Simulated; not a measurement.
**Monolayer C with one B in place of C in a 3 × 3 cell: relaxation and tunnelling images**

Aim: relax monolayer C with one B in place of C in a 3 × 3 cell, then simulate its STM images at several biases.

Computed with an electronic-structure code (DFT PBE+D3(BJ), scalar-relativistic, plane waves, PAW, unless a step's input says otherwise).

### Step 1. The structure to begin with

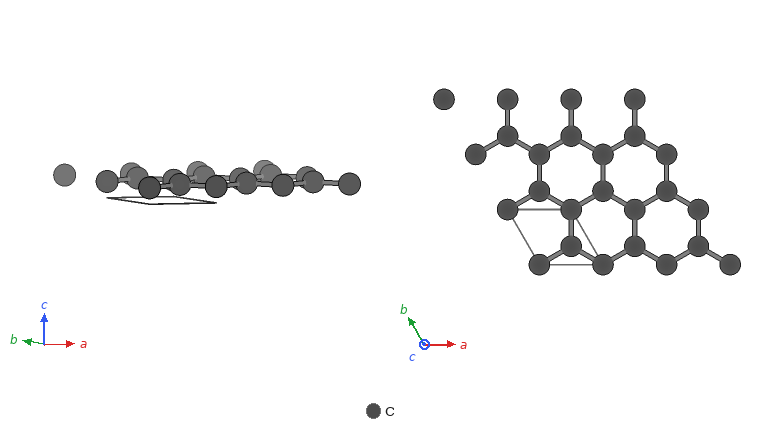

Start, viewed from the side (left, normal up) and from above (right); carbon dark grey; 3×3 surface cells (two deep in side views), with atoms on the cell's edges repeated; the outline under the slab is one cell, and the vacuum is left out.

Structure file:

```
C
1.0
     2.46000    0.00000    0.00000
    -1.23000    2.13042    0.00000
     0.00000    0.00000   20.01783
C
2
Direct
  0.00000 0.00000 0.49955
  0.66667 0.33333 0.50045
```

Free-standing sheet.

### Step 2. Relaxing the sheet and its cell in the plane

File input.yaml:

```yaml
crystal:
  lattice:
    - [2.45999892, 0.0, 0.0]
    - [-1.22999946, 2.13042156, 0.0]
    - [0.0, 0.0, 20.0178333307]
  atoms:
    - { symbol: C, position: [0.0, 0.0, 0.4995545639] }
    - { symbol: C, position: [0.66666667, 0.33333333, 0.5004454361] }
basis:
  ecutwfc: 600.0
  fft_grid_basis: typed
kpoints:
  mp_grid: { grid: [15, 15, 1] }
hamiltonian:
  xc: pbe
  dispersion: d3bj
  pseudopotentials: { kind: paw }
scf:
  occupations: { method: gaussian, width: 0.05 }
output:
  forces: true
  eigenvalues: true
  stress: true
efield:
  axis: 3
  dipole_correction: true
  ramp_width: 0.04
relax:
  adjacent_minimum: "off"
  f_tol: 0.02
  max_steps: 60
  cell: { fix: [c, alpha, beta], stress_tol: 0.05 }
```

The run is started by

```
> dft run input.yaml --threads 2 --pin off --max-ram 4423MiB --backend cpu --events-out ev --progress --plain --runs-dir out
```

Log:

```text
Warning: RAYON_NUM_THREADS=2 ignored (pool sized by the plan → 2); use --threads N
Engine: dft, x86_64-unknown-linux-gnu
Pseudopotentials: kind: paw
Pseudopotential: C, paw, valence charge 4, recommended cutoff 420 eV (normal), C.paw
Functional definition: PBE
  parameter kappa = 0.804
  parameter beta = 0.06672455060314922
  exchange = pbe_x(kappa = kappa, mu = beta*pi^2/3)
  correlation = pbe_c(beta = beta)
Crystal: 2 atoms, lattice volume = 104.910 Å³
Basis set: ecut = 600 eV, 3463 PW (Γ), exchange–correlation on 40×40×320 points (8 copies of the dense FFT grid, shifted against one another)
Bands: 8, of which v1, the nominal top of the filled ones, is band 4 counted from 1 (3 counted from 0)
Symmetry: 6 space group operations
k-points: 27 of 225 (time reversal used)
Non-local potential: C, projectors of the file, l = 0: 2, l = 1: 2, l = 2: 1
PAW form: soft (Blöchl's): semilocal exchange-correlation on the pseudo side does not see the compensation charge
PAW one-centre angular grid: C, 110 points (default); XC on 64 Gauss nodes
Initial density: superposition of atomic densities (neutral atoms: chi_scale 0, normalization atom), corrected by the library's trained network
Initial wavefunctions: pseudopotential atomic-orbital guess
Functional: x = pbe(κ = 0.804, μ = 0.2195149727645171), c = pbe(β = 0.06672455060314922)
SCF iter   1: F=—  HF=-502.062202 eV  |F-HF|=—  |Δ(HF+E_count)|=         —  Δρ=1.73e-3  dr2=2.72e-3  ethr=1.77e-3  p=0.000 e·Å  D=3.01e-14 V/Å  ΔV_dip=-0.00 eV  dr2_dipole=4.54e-10  V_vac-E_F(+/−)=4.33/4.33 eV  ⟨swp⟩=5.8  Hψ=1680  notcnv=0
efield: sawtooth ramp at fractional position 0.9800 (placed from the atoms, in the widest stretch of the axis that holds none; the zero of the levels goes with the place), width 0.0400; the density the first Hamiltonian is built on has a dipole p = 0.000 e·Å; the dipole correction subtracts the counter field D = 3.01e-14 V/Å, which shifts the + side's vacuum level by -0.00 eV against the − side's; the planar-averaged density in the ramp window peaks in size at 3.2e-6 e/Å³
preconditioner: auto → LDOS  [metal: Δε(μ)=0.000 eV  Ē_g=16.265 eV  σ=0.050 eV  W_gap=0.00  n_scr=10 (ndim 8)  ℏωp=10.3 eV  f_vac=0.785  D(μ)=0.40/eV (n_scr^D=4)  β→1.0]
SCF iter   2: F=—  HF=-502.062119 eV  |F-HF|=—  |Δ(HF+E_count)|=   8.31e-5  Δρ=3.51e-4  dr2=6.99e-5  ethr=3.41e-5  p=0.000 e·Å  D=1.62e-4 V/Å  ΔV_dip=-0.00 eV  dr2_dipole=1.09e-7  V_vac-E_F(+/−)=4.22/4.22 eV  ⟨swp⟩=3.4  Hψ=738  notcnv=0
SCF iter   3: F=—  HF=-502.062207 eV  |F-HF|=—  |Δ(HF+E_count)|=   8.82e-5  Δρ=4.69e-5  dr2=2.97e-6  ethr=8.73e-7  p=-0.000 e·Å  D=-5.46e-5 V/Å  ΔV_dip=0.00 eV  dr2_dipole=2.06e-8  V_vac-E_F(+/−)=4.23/4.23 eV  ⟨swp⟩=2.0  Hψ=431  notcnv=0
SCF iter   4: F=—  HF=-502.062210 eV  |F-HF|=—  |Δ(HF+E_count)|=   2.56e-6  Δρ=1.10e-5  dr2=2.40e-7  ethr=3.72e-8  p=0.000 e·Å  D=5.11e-5 V/Å  ΔV_dip=-0.00 eV  dr2_dipole=1.60e-8  V_vac-E_F(+/−)=4.22/4.23 eV  ⟨swp⟩=2.4  Hψ=398  notcnv=0
iter 5 did not close the SCF: its close was put off for the readings that it lacked (scf_convergence_deferred on its scf_iter line)
SCF iter   5: F=-502.062210 eV  HF=-502.062210 eV  |F-HF|=4.87e-8  |Δ(HF+E_count)|=   3.75e-7  Δρ=3.95e-6  dr2=2.05e-8  ethr=3.00e-9  p=-0.000 e·Å  D=-1.38e-5 V/Å  ΔV_dip=0.00 eV  dr2_dipole=1.34e-9  V_vac-E_F(+/−)=4.22/4.22 eV  ⟨swp⟩=2.6  Hψ=373  notcnv=0
iter 6 did not close the SCF: its close was put off until two iterations running show no level that it waits for move by more than its bar (scf_convergence_deferred on its scf_iter line)
SCF iter   6: F=-502.062210 eV  HF=-502.062210 eV  |F-HF|=7.48e-9  |Δ(HF+E_count)|=   5.24e-8  Δρ=7.67e-7  dr2=4.98e-10  ethr=2.56e-10  p=-0.000 e·Å  D=-1.55e-6 V/Å  ΔV_dip=0.00 eV  dr2_dipole=1.93e-11  V_vac-E_F(+/−)=4.22/4.22 eV  ⟨swp⟩=5.6  Hψ=1282  notcnv=0
iter 7 did not close the SCF: its close was put off until two iterations running show no level that it waits for move by more than its bar (scf_convergence_deferred on its scf_iter line)
SCF iter   7: F=-502.062210 eV  HF=-502.062210 eV  |F-HF|=7.23e-10  |Δ(HF+E_count)|=   6.96e-9  Δρ=1.32e-7  dr2=1.80e-11  ethr=6.23e-12  p=-0.000 e·Å  D=-2.14e-7 V/Å  ΔV_dip=0.00 eV  dr2_dipole=4.30e-13  V_vac-E_F(+/−)=4.22/4.22 eV  ⟨swp⟩=3.0  Hψ=1022  notcnv=0
SCF iter   8: F=-502.062210 eV  HF=-502.062210 eV  |F-HF|=1.29e-10  |Δ(HF+E_count)|=  6.02e-10  Δρ=2.10e-8  dr2=3.77e-13  ethr=1.00e-12  p=0.000 e·Å  D=7.37e-9 V/Å  ΔV_dip=-0.00 eV  dr2_dipole=1.07e-15  V_vac-E_F(+/−)=4.22/4.22 eV  ⟨swp⟩=2.3  Hψ=842  notcnv=0
SCF 1 converged in 8 iterations: F = -502.062210 eV  dr2 = 3.77e-13
relax step   1: F+E_penalty+E_count = -502.06221045 eV  Δ(F+E_penalty+E_count) = +0.000e0 eV  max|allowed force component| = 2.995e-1 eV/Å  Δτ_max = 0.0000 Å  P = +0.335 GPa  Ω = 104.910 Å³  fix = [c, alpha, beta]  reactions: c -0.007 GPa  (8 SCF iters, dr2 threshold 1.00e-7 eV, accepted)
Crystal: 2 atoms, lattice volume = 105.259 Å³
Initial density: handed on by an earlier stage of this run
Initial wavefunctions: those handed on with the density
iter 1 solved again at ethr=1.19e-5 eV; its pass at ethr=3.10e-3 eV (dr2=9.49e-4 eV) is discarded
SCF iter   1: F=—  HF=-502.065508 eV  |F-HF|=—  |Δ(HF+E_count)|=         —  Δρ=1.23e-3  dr2=6.18e-4  ethr=1.19e-5  p=0.000 e·Å  D=7.38e-9 V/Å  ΔV_dip=-0.00 eV  dr2_dipole=1.51e-15  V_vac-E_F(+/−)=4.20/4.20 eV  ⟨swp⟩=2.4  Hψ=1857  notcnv=0
efield: sawtooth ramp at fractional position 0.9800 (handed on by an earlier solve), width 0.0400; the density the first Hamiltonian is built on has a dipole p = 0.000 e·Å; the dipole correction subtracts the counter field D = 7.38e-9 V/Å, which shifts the + side's vacuum level by -0.00 eV against the − side's; the planar-averaged density in the ramp window peaks in size at 3.5e-8 e/Å³
preconditioner: auto → LDOS  [metal: Δε(μ)=0.000 eV  Ē_g=16.177 eV  σ=0.050 eV  W_gap=0.00  n_scr=10 (ndim 8)  ℏωp=10.2 eV  f_vac=0.796  D(μ)=0.40/eV (n_scr^D=4)  β→1.0]
SCF iter   2: F=—  HF=-502.065371 eV  |F-HF|=—  |Δ(HF+E_count)|=   1.36e-4  Δρ=2.72e-4  dr2=4.18e-5  ethr=7.72e-6  p=0.000 e·Å  D=1.04e-5 V/Å  ΔV_dip=-0.00 eV  dr2_dipole=7.19e-10  V_vac-E_F(+/−)=4.24/4.24 eV  ⟨swp⟩=2.5  Hψ=420  notcnv=0
SCF iter   3: F=—  HF=-502.065363 eV  |F-HF|=—  |Δ(HF+E_count)|=   8.00e-6  Δρ=2.60e-5  dr2=3.71e-7  ethr=5.23e-7  p=-0.000 e·Å  D=-2.26e-6 V/Å  ΔV_dip=0.00 eV  dr2_dipole=3.32e-11  V_vac-E_F(+/−)=4.24/4.24 eV  ⟨swp⟩=2.7  Hψ=425  notcnv=0
iter 4 did not close the SCF: its close was put off until two iterations running show no level that it waits for move by more than its bar (scf_convergence_deferred on its scf_iter line)
SCF iter   4: F=-502.065365 eV  HF=-502.065365 eV  |F-HF|=8.78e-8  |Δ(HF+E_count)|=   1.64e-6  Δρ=2.95e-6  dr2=7.36e-9  ethr=2.50e-9  p=0.000 e·Å  D=3.09e-6 V/Å  ΔV_dip=-0.00 eV  dr2_dipole=6.07e-11  V_vac-E_F(+/−)=4.24/4.24 eV  ⟨swp⟩=8.9  Hψ=1387  notcnv=0
iter 5 did not close the SCF: its close was put off until two iterations running show no level that it waits for move by more than its bar (scf_convergence_deferred on its scf_iter line)
SCF iter   5: F=-502.065365 eV  HF=-502.065365 eV  |F-HF|=7.63e-9  |Δ(HF+E_count)|=   8.13e-8  Δρ=1.16e-6  dr2=1.57e-9  ethr=9.20e-11  p=-0.000 e·Å  D=-2.81e-6 V/Å  ΔV_dip=0.00 eV  dr2_dipole=5.15e-11  V_vac-E_F(+/−)=4.24/4.24 eV  ⟨swp⟩=4.0  Hψ=1166  notcnv=0
iter 6 did not close the SCF: its close was put off until two iterations running show no level that it waits for move by more than its bar (scf_convergence_deferred on its scf_iter line)
SCF iter   6: F=-502.065365 eV  HF=-502.065365 eV  |F-HF|=1.19e-9  |Δ(HF+E_count)|=   7.33e-9  Δρ=1.16e-7  dr2=8.06e-12  ethr=1.96e-11  p=0.000 e·Å  D=8.63e-8 V/Å  ΔV_dip=-0.00 eV  dr2_dipole=2.46e-14  V_vac-E_F(+/−)=4.24/4.24 eV  ⟨swp⟩=3.6  Hψ=1065  notcnv=0
SCF iter   7: F=-502.065365 eV  HF=-502.065365 eV  |F-HF|=5.63e-11  |Δ(HF+E_count)|=   1.14e-9  Δρ=2.30e-8  dr2=4.93e-13  ethr=1.00e-12  p=0.000 e·Å  D=4.36e-8 V/Å  ΔV_dip=-0.00 eV  dr2_dipole=1.20e-14  V_vac-E_F(+/−)=4.24/4.24 eV  ⟨swp⟩=2.2  Hψ=825  notcnv=0
SCF 2 converged in 7 iterations: F = -502.065365 eV  dr2 = 4.93e-13
relax step   2: F+E_penalty+E_count = -502.06536515 eV  Δ(F+E_penalty+E_count) = -3.155e-3 eV  max|allowed force component| = 8.361e-2 eV/Å  Δτ_max = 0.0114 Å  P = +0.097 GPa  Ω = 105.259 Å³  energy of the carried Pulay correction = -1.497e-5 eV  fix = [c, alpha, beta]  reactions: c +0.001 GPa  (7 SCF iters, dr2 threshold 2.00e-7 eV, accepted)
Crystal: 2 atoms, lattice volume = 105.397 Å³
iter 1 solved again at ethr=8.76e-7 eV; its pass at ethr=3.10e-3 eV (dr2=7.01e-5 eV) is discarded
SCF iter   1: F=—  HF=-502.065660 eV  |F-HF|=—  |Δ(HF+E_count)|=         —  Δρ=3.06e-4  dr2=5.47e-5  ethr=8.76e-7  p=0.000 e·Å  D=4.36e-8 V/Å  ΔV_dip=-0.00 eV  dr2_dipole=8.31e-15  V_vac-E_F(+/−)=4.23/4.23 eV  ⟨swp⟩=2.3  Hψ=1679  notcnv=0
efield: sawtooth ramp at fractional position 0.9800 (handed on by an earlier solve), width 0.0400; the density the first Hamiltonian is built on has a dipole p = 0.000 e·Å; the dipole correction subtracts the counter field D = 4.36e-8 V/Å, which shifts the + side's vacuum level by -0.00 eV against the − side's; the planar-averaged density in the ramp window peaks in size at 3.4e-8 e/Å³
preconditioner: auto → LDOS  [metal: Δε(μ)=0.000 eV  Ē_g=16.185 eV  σ=0.050 eV  W_gap=0.00  n_scr=10 (ndim 8)  ℏωp=10.2 eV  f_vac=0.796  D(μ)=0.40/eV (n_scr^D=4)  β→1.0]
SCF iter   2: F=—  HF=-502.065626 eV  |F-HF|=—  |Δ(HF+E_count)|=   3.38e-5  Δρ=7.47e-5  dr2=3.07e-6  ethr=6.84e-7  p=0.000 e·Å  D=6.37e-7 V/Å  ΔV_dip=-0.00 eV  dr2_dipole=1.32e-12  V_vac-E_F(+/−)=4.24/4.24 eV  ⟨swp⟩=2.1  Hψ=412  notcnv=0
iter 3 did not close the SCF: its close was put off until two iterations running show no level that it waits for move by more than its bar (scf_convergence_deferred on its scf_iter line)
SCF iter   3: F=-502.065632 eV  HF=-502.065631 eV  |F-HF|=3.62e-7  |Δ(HF+E_count)|=   4.72e-6  Δρ=7.62e-6  dr2=4.46e-8  ethr=2.50e-9  p=-0.000 e·Å  D=-2.68e-7 V/Å  ΔV_dip=0.00 eV  dr2_dipole=3.94e-13  V_vac-E_F(+/−)=4.24/4.24 eV  ⟨swp⟩=9.7  Hψ=1459  notcnv=0
iter 4 did not close the SCF: its close was put off until two iterations running show no level that it waits for move by more than its bar (scf_convergence_deferred on its scf_iter line)
SCF iter   4: F=-502.065632 eV  HF=-502.065632 eV  |F-HF|=1.74e-8  |Δ(HF+E_count)|=   3.52e-7  Δρ=9.35e-7  dr2=7.82e-10  ethr=5.58e-10  p=0.000 e·Å  D=2.16e-7 V/Å  ΔV_dip=-0.00 eV  dr2_dipole=3.07e-13  V_vac-E_F(+/−)=4.24/4.24 eV  ⟨swp⟩=4.9  Hψ=1225  notcnv=0
iter 5 did not close the SCF: its close was put off until two iterations running show no level that it waits for move by more than its bar (scf_convergence_deferred on its scf_iter line)
SCF iter   5: F=-502.065632 eV  HF=-502.065632 eV  |F-HF|=1.43e-9  |Δ(HF+E_count)|=   1.61e-8  Δρ=3.83e-7  dr2=1.32e-10  ethr=9.77e-12  p=-0.000 e·Å  D=-2.27e-7 V/Å  ΔV_dip=0.00 eV  dr2_dipole=3.13e-13  V_vac-E_F(+/−)=4.24/4.24 eV  ⟨swp⟩=3.3  Hψ=1068  notcnv=0
iter 6 did not close the SCF: its close was put off until two iterations running show no level that it waits for move by more than its bar (scf_convergence_deferred on its scf_iter line)
SCF iter   6: F=-502.065632 eV  HF=-502.065632 eV  |F-HF|=2.64e-10  |Δ(HF+E_count)|=   1.24e-9  Δρ=3.26e-8  dr2=5.02e-13  ethr=1.65e-12  p=0.000 e·Å  D=1.97e-10 V/Å  ΔV_dip=-0.00 eV  dr2_dipole=1.55e-17  V_vac-E_F(+/−)=4.24/4.24 eV  ⟨swp⟩=2.2  Hψ=955  notcnv=0
SCF iter   7: F=-502.065632 eV  HF=-502.065632 eV  |F-HF|=1.65e-12  |Δ(HF+E_count)|=  2.62e-10  Δρ=3.22e-9  dr2=9.67e-15  ethr=1.00e-12  p=0.000 e·Å  D=8.40e-9 V/Å  ΔV_dip=-0.00 eV  dr2_dipole=4.15e-16  V_vac-E_F(+/−)=4.24/4.24 eV  ⟨swp⟩=1.7  Hψ=743  notcnv=0
SCF 3 converged in 7 iterations: F = -502.065632 eV  dr2 = 9.67e-15
relax step   3: F+E_penalty+E_count = -502.06563153 eV  Δ(F+E_penalty+E_count) = -2.664e-4 eV  max|allowed force component| = 1.803e-4 eV/Å  Δτ_max = 0.0025 Å  P = +0.004 GPa  Ω = 105.397 Å³  energy of the carried Pulay correction = -2.086e-5 eV  fix = [c, alpha, beta]  reactions: c +0.002 GPa  (7 SCF iters, dr2 threshold 2.00e-7 eV, accepted)
Initial wavefunctions: pseudopotential atomic-orbital guess (no wavefunctions were taken with the density)
iter 1 solved again at ethr=2.31e-7 eV; its pass at ethr=3.10e-3 eV (dr2=1.85e-5 eV) is discarded
SCF iter   1: F=—  HF=-502.065661 eV  |F-HF|=—  |Δ(HF+E_count)|=         —  Δρ=3.75e-6  dr2=1.12e-9  ethr=2.31e-7  p=0.000 e·Å  D=8.40e-9 V/Å  ΔV_dip=-0.00 eV  dr2_dipole=8.28e-15  V_vac-E_F(+/−)=4.24/4.24 eV  ⟨swp⟩=3.3  Hψ=2410  notcnv=0
efield: sawtooth ramp at fractional position 0.9800 (handed on by an earlier solve), width 0.0400; the density the first Hamiltonian is built on has a dipole p = 0.000 e·Å; the dipole correction subtracts the counter field D = 8.40e-9 V/Å, which shifts the + side's vacuum level by -0.00 eV against the − side's; the planar-averaged density in the ramp window peaks in size at 3.4e-8 e/Å³
eigensolver tolerance schedule: the retry pair's looser diagonalisation over-reported the residual by 16515.00 of it (diagonalisation noise at an unbounded share of the residual, at the tolerance the schedule requests for it); recorded, not acted on — ethr = c·dr2/N_el stays at c = 1.0e-1
preconditioner: auto → LDOS  [metal: Δε(μ)=0.000 eV  Ē_g=16.181 eV  σ=0.050 eV  W_gap=0.00  n_scr=10 (ndim 8)  ℏωp=10.2 eV  f_vac=0.796  D(μ)=0.40/eV (n_scr^D=4)  β→1.0]
SCF iter   2: F=—  HF=-502.065654 eV  |F-HF|=—  |Δ(HF+E_count)|=   6.58e-6  Δρ=5.09e-7  dr2=9.47e-11  ethr=1.40e-11  p=-0.000 e·Å  D=-6.29e-8 V/Å  ΔV_dip=0.00 eV  dr2_dipole=9.12e-15  V_vac-E_F(+/−)=4.24/4.24 eV  ⟨swp⟩=3.7  Hψ=453  notcnv=0
iter 3 met the thresholds in force, and the SCF goes on: an eigenvalue changes by 1.47 meV, over its tolerance of 1.00 meV (output.eigenvalues, Limitations)
SCF iter   3: F=-502.065654 eV  HF=-502.065654 eV  |F-HF|=1.14e-9  |Δ(HF+E_count)|=  5.72e-10  Δρ=1.00e-7  dr2=4.26e-12  ethr=1.00e-12  p=0.000 e·Å  D=4.96e-9 V/Å  ΔV_dip=-0.00 eV  dr2_dipole=5.26e-16  V_vac-E_F(+/−)=4.24/4.24 eV  ⟨swp⟩=10.6  Hψ=1514  notcnv=0
iter 4 met the thresholds in force, and the SCF goes on: an eigenvalue changes by 2.72 meV, over its tolerance of 1.00 meV (output.eigenvalues, Limitations)
SCF iter   4: F=-502.065654 eV  HF=-502.065654 eV  |F-HF|=1.40e-10  |Δ(HF+E_count)|=   1.00e-9  Δρ=3.75e-8  dr2=1.18e-12  ethr=1.00e-12  p=-0.000 e·Å  D=-8.45e-9 V/Å  ΔV_dip=0.00 eV  dr2_dipole=3.87e-16  V_vac-E_F(+/−)=4.24/4.24 eV  ⟨swp⟩=6.3  Hψ=1217  notcnv=0
Mixer restart at iter 4: flushing history
SCF iter   5: F=-502.065654 eV  HF=-502.065654 eV  |F-HF|=4.83e-12  |Δ(HF+E_count)|=  1.41e-10  Δρ=8.33e-8  dr2=6.31e-12  ethr=1.00e-12  p=0.000 e·Å  D=2.80e-8 V/Å  ΔV_dip=-0.00 eV  dr2_dipole=2.46e-15  V_vac-E_F(+/−)=4.24/4.24 eV  ⟨swp⟩=5.5  Hψ=1090  notcnv=0
SCF 4 converged in 5 iterations: F = -502.065654 eV  dr2 = 6.31e-12
relax step   4: F+E_penalty+E_count = -502.06565442 eV  Δ(F+E_penalty+E_count) = -2.289e-5 eV  max|allowed force component| = 1.803e-4 eV/Å  Δτ_max = 0.0000 Å  P = +0.003 GPa  Ω = 105.397 Å³  fix = [c, alpha, beta]  reactions: c -0.001 GPa  stress off target by 5.51e-3 GPa on what of the cell is left free  SCF on the basis re-selected at this cell (its energy is not comparable with the rows above)  (5 SCF iters)
basis re-selected at this cell: Δ(F+E_penalty+E_count) = -2.289e-5 eV, ΔP = -0.000 GPa vs the last step (what re-selecting the basis moved, of the pressure what is left beyond the Pulay correction that the steps carried, after the strain that the cell walked since its last selection, with what the two solves' SCF thresholds leave and, on support functions, any second-order correction that the steps lacked; it is no measure of the basis error at this ecutwfc). This SCF's stress stands 5.51e-3 GPa from its target on what of the cell is left free (relax.cell.stress_tol is 5.00e-2 GPa) and its largest allowed force component is 1.80e-4 eV/Å (relax.f_tol is 2.00e-2 eV/Å): within both
SCF converged after 5 iterations
an eigenvalue changed by more than its tolerance at an iteration that met the thresholds in force, so the SCF went on 2 times, its first undamped step at iteration 4: the last check found none over its tolerance
Free energy (F): -502.065654 eV
Harris-Foulkes:  -502.065654 eV  (|F-HF|=4.83e-12)
Internal energy: -502.065153 eV  (E = F + TS)
E sigma→0 (E₀):  -502.065404 eV
Entropy (-TS):   -0.000502 eV (-0.251 meV/atom)
Fermi energy:    -2.357093 eV
Dipole field:    D = -0.000000 V/Å  (p = -0.000000 e·Å, saw-weighted, corrected)
Work function:   Φ+ = 4.2436 eV   Φ− = 4.2436 eV
Levels:          The Fermi level and band energies are counted from a zero that moves with the ramp; work functions are not
--- Per-component energies (eV) ---
  E_band       = -92.059269
  E_kinetic    = 181.612395
  E_local      = -3284.667145  (includes V_loc(G=0)·N_el)
  E_nonlocal   = 54.661001
  E_hartree    = 1544.346274
  E_xc         = -95.913461
  E_vxc        = -118.731595  (∫ρ·V_xc dr)
  E_paw        = -198.705542  (= ΣΔE_a)
  E_vpaw       = -13.626473  (= ΣTr[D̂ρ^β])
  E_aug_tail   = 0.000003  (compensation charges beyond the density's cutoff)
  E_efield     = 0.000000  (sawtooth field / dipole correction)
  E_vefield    = 0.000000  (∫n·V_field dr)
  E_ewald      = 1296.778560
  E_disp       = -0.177238  (pairwise vdW)
  E_smearing   = -0.000502  (= −TS)
  E_closure    = -0.000000  (closes the sum)
  Σ components = -502.065654   (vs F -502.065654, Δ=0.00e0)
--- Forces (eV/Å), atoms counted from 1 ---
  atom   1  C      0.00000000     0.00000000     0.00018041
  atom   2  C      0.00000000    -0.00000000    -0.00018009
  max |Σ_I F_I| component: 3.19e-7 eV/Å
--- Stress (GPa, compression-positive) ---
        0.005513      -0.000000      -0.000000
       -0.000000       0.005513      -0.000000
       -0.000000      -0.000000      -0.000705
  P = ⅓ Tr σ = 0.0034 GPa (0.034 kbar)
--- Band table (eV; the first three rows and the last of 27) ---
  k-point 0: bands = ["-21.8815", "-9.9802", "-5.4058", "-5.4058", "0.9030", "1.7000", "2.0781", "2.9814"]
  k-point 1: bands = ["-21.7766", "-9.8545", "-5.8301", "-5.6280", "1.0455", "1.8444", "2.2242", "3.1263"]
  k-point 2: bands = ["-21.4625", "-9.4798", "-6.9577", "-6.1916", "1.4731", "2.2772", "2.6627", "3.5605"]
  k-point 26: bands = ["-14.9626", "-14.9626", "-12.9283", "-2.3571", "-2.3571", "8.2575", "10.5168", "10.5168"]
--- Relaxed structure (3 steps of the walk, 3 accepted, 1 SCFs on fresh bases) ---
  F+E_penalty+E_count = -502.06565442 eV   max|allowed force component| = 1.803e-4 eV/Å   (the final SCF, on the basis selected at the relaxed cell)
  cell:  # Å, volume = 105.3966 Å³
    - [2.4656957279922938, 0.0, 3.83071776500734e-82]
    - [-1.2328478639961469, 2.1353551384440914, 6.599268661218986e-82]
    - [3.1171830644915687e-81, 8.000500855011125e-81, 20.0178333307]
  atoms:
    - { symbol: C, position: [-8.983741047774353e-18, -1.8503717008154225e-17, 0.4999997321013897] }
    - { symbol: C, position: [0.6666666666666667, 0.33333333333333337, 0.5000002678986103] }
```

It took 4.8 s on 2 threads of AMD EPYC 9R45 (Zen 5), shared host; peak memory 0.47 GiB.

Step by step:

| step | E - E(step 1) (eV/cell) | largest force component (eV/Å) |
| --- | --- | --- |
| 1 | 0.0000 | 0.2995 |
| 2 | -0.0032 | 0.0836 |
| 3 | -0.0034 | 0.0002 |
| 4 | -0.0034 | 0.0002 |

Step 1 is the start. Step 4 repeats the geometry before it on a plane-wave basis chosen anew for that cell, so its energy need not be comparable with the rows above.

|  | before | after | change |
| --- | --- | --- | --- |
| a (Å) | 2.460 | 2.466 | +0.2 % |
| b (Å) | 2.460 | 2.466 | +0.2 % |
| γ (°) | 120.00 | 120.00 | +0.0 % |
| thickness between outer atoms (Å) | 0.018 | 0.000 | -99.9 % |

The cell repeats along c, and a dipole correction in the vacuum removes the field between the copies.

This gives work function 4.24 eV.

### Step 3. The cell for the images

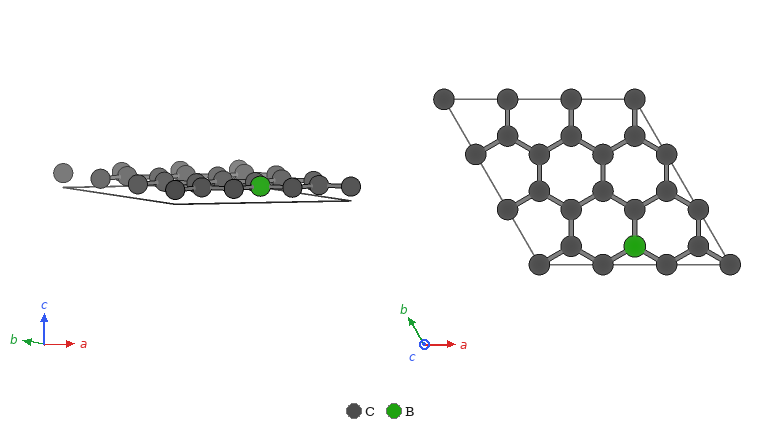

B in place of C before relaxation, seen from the side (left, normal up) and from above (right); carbon dark grey, boron green. 1×1 surface cells are drawn, with atoms on the cell's edges repeated; the outline under the slab is one cell, and the vacuum is left out.

(Part 1 of 3 ends here.)
